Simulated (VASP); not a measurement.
# How the atoms sit in FeGe

FeGe in the cubic space group P2₁3, a = 4.541 Å. This is the relaxed structure, by LDA in VASP.

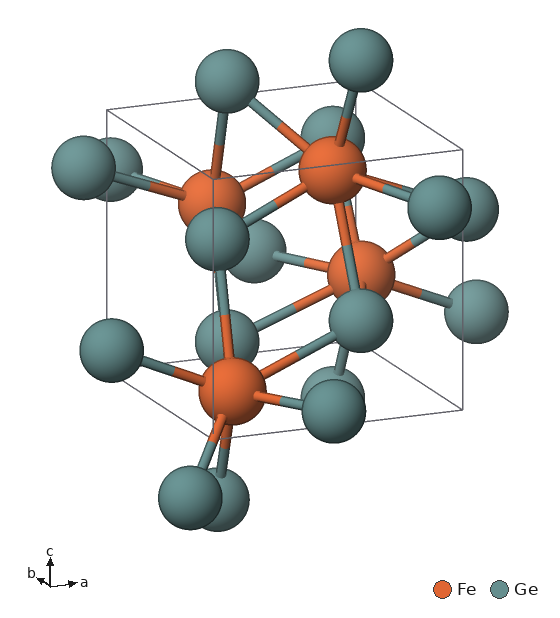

The frame is the conventional cell. Atoms beyond the cell are drawn where they complete the neighbours of those inside.

Around each Fe lie seven Ge, four at 2.33–2.34 Å and three at 2.57 Å. Each Ge is bound to seven Fe. The bonds link all atoms into one three-dimensional net.

With 4 formula units in a cell of 93.7 Å³ the density is 9.11 g/cm³.

Run time: 9 min on 8 MPI ranks of Intel Xeon Platinum 8259CL at 2.50GHz (Skylake/Cascade Lake), shared host (VASP, cell relaxation, LDA, spin-polarised, FeGe, 8 atoms, k-mesh 6×6×6, cutoff 450 eV).
